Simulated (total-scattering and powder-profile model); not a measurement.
# The size of a Al₃BC₃ particle from small-angle scattering

A sphere 2.4 nm across, with 604 atoms, was cut from crystalline Al₃BC₃, and its scattering of X-rays was summed over all pairs of atoms. It lies in vacuum.

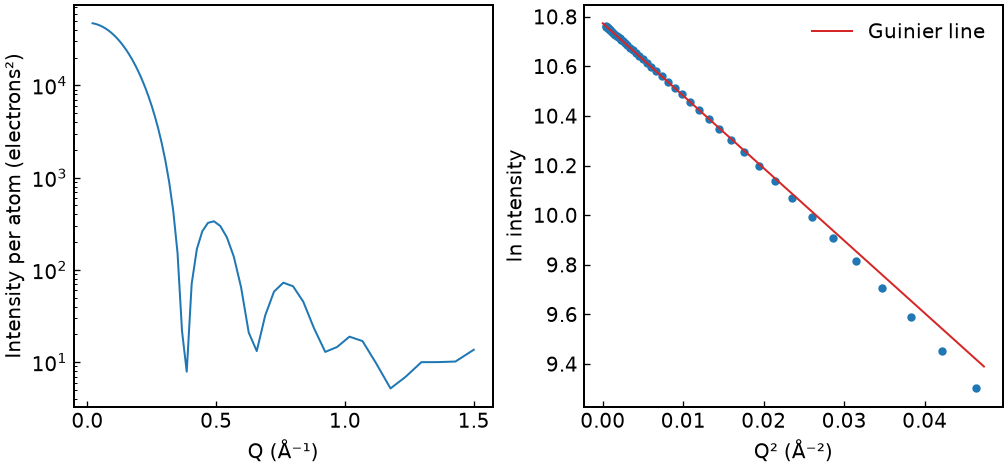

At small Q the intensity follows exp(−Q²R_g²/3). The slope of ln I against Q² is −29.2 Å², so R_g = √(3 × 29.2) = 9.4 Å; the atoms' positions give 9.2 Å. For a smooth sphere R_g = √(3/5) R, 9.3 Å for the radius of 12 Å. The first minimum, at 0.38 Å⁻¹, tells the size too: a sphere has it where QR = 4.49, so R = 11.8 Å. The run says nothing on whether this crystal structure is the stable one.

Unless a measurement is named, the values are calculated.
